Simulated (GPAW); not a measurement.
# I K edge of AgI (Fm-3m): cell size and cost

How large a supercell does the I K edge of AgI (Fm-3m) need, and what does it cost? The absorber has 6 Ag at 3.03 Å (octahedral, site symmetry m-3m).

The runs were made apart and are set side by side; the one with the holes farthest apart serves as the reference. All curves get a further Gaussian of 1.5 eV full width, so that line shapes and meshes matter less.

## Step 1: Cost and result by level

| run | hole distance (Å) | k mesh | core time | raw zero (eV) | zero less the added terms (eV) | r.m.s. from the reference after the best shift (%) |
| --- | --- | --- | --- | --- | --- | --- |
| GPAW LDA, 8 atoms | 6.1 | 3×3×3 | 74 s | 33234.0 | - | 1 |
| GPAW LDA, 12 atoms | 7.4 | 2×2×2 | 9.4 min | 33234.1 | - | - |

Times are from shared hosts.

| E (eV) | GPAW LDA, 8 atoms | GPAW LDA, 12 atoms |
| --- | --- | --- |
| -2.0 | 0.29 | 0.30 |
| -0.5 | 0.44 | 0.45 |
| 1.0 | 0.62 | 0.63 |
| 2.5 | 0.79 | 0.80 |
| 4.0 | 0.95 | 0.95 |
| 5.5 | 1.05 | 1.05 |
| 7.0 | 1.09 | 1.09 |
| 8.5 | 1.09 | 1.08 |
| 10.0 | 1.05 | 1.04 |
| 11.5 | 1.02 | 1.01 |
| 13.0 | 1.00 | 1.00 |
| 14.5 | 1.01 | 1.02 |
| 16.0 | 1.05 | 1.06 |
| 17.5 | 1.11 | 1.12 |
| 19.0 | 1.18 | 1.18 |
| 20.5 | 1.24 | 1.24 |
| 22.0 | 1.29 | 1.29 |
| 23.5 | 1.31 | 1.31 |
| 25.0 | 1.31 | 1.31 |
| 26.5 | 1.29 | 1.29 |
| 28.0 | 1.26 | 1.25 |
| 29.5 | 1.22 | 1.20 |
| 31.0 | 1.17 | 1.15 |

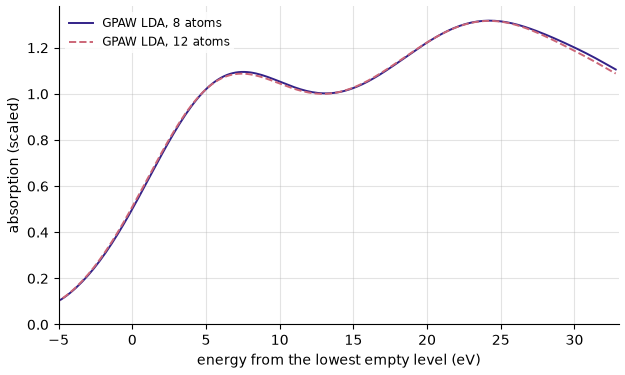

The spectra after the common broadening.

## Step 2: Reading

The smallest cell differs from the reference by 1 % r.m.s. after a shift of 0.0 eV at 0.13 of its cost, so it already gives the shape. Its highest intensity below 24 eV lies at 23.8 eV against 23.8 eV. Whether the reference itself is converged wasn't tested.

The script folds with a Gaussian, whereas the core hole's own line is a Lorentzian, so the onset is too steep and the first peak too high. Lifetime broadening is put in by hand, and intensities beyond about 20 eV depend on it. Some cells keep the holes under 6.5 Å apart, so shapes are probably not fully converged. The structures are entries of the Crystallography Open Database, used as given.

Measured cost of this study's runs, whether or not they are used above (GPAW, LDA, AgI, cutoff 430 eV), on shared hosts:

| run | atoms | k-mesh | spectrum's k-mesh | empty bands | core hole | hardware | runs | wall time |
| --- | --- | --- | --- | --- | --- | --- | --- | --- |
| SCF | 2 | 7×7×7 | – | – | – | 4 MPI ranks of Arm Neoverse V2 | 1 | 4.5 s |
| SCF | 12 | 2×2×2 | – | – | – | 4 MPI ranks of Arm Neoverse V2 | 2 | 22 s each |
| core-level spectrum | 12 | 2×2×2 | 2×2×2 | 202 | FCH | 4 MPI ranks of Arm Neoverse V2 | 1 | 2.3 min |
| SCF | 2 | 7×7×7 | – | – | – | 4 MPI ranks of Intel Xeon Platinum 8375C at 2.90GHz (Ice Lake) | 1 | 5.1 s |
| SCF | 8 | 3×3×3 | – | – | – | 4 MPI ranks of Intel Xeon Platinum 8375C at 2.90GHz (Ice Lake) | 1 | 8.1 s |
| core-level spectrum | 8 | 3×3×3 | 3×3×3 | 136 | FCH | 4 MPI ranks of Intel Xeon Platinum 8375C at 2.90GHz (Ice Lake) | 1 | 19 s |

[Hosts, paths, dates, database ids (printed as entryN), source tags and the programs' standing remarks are cut or masked in the printed files.]
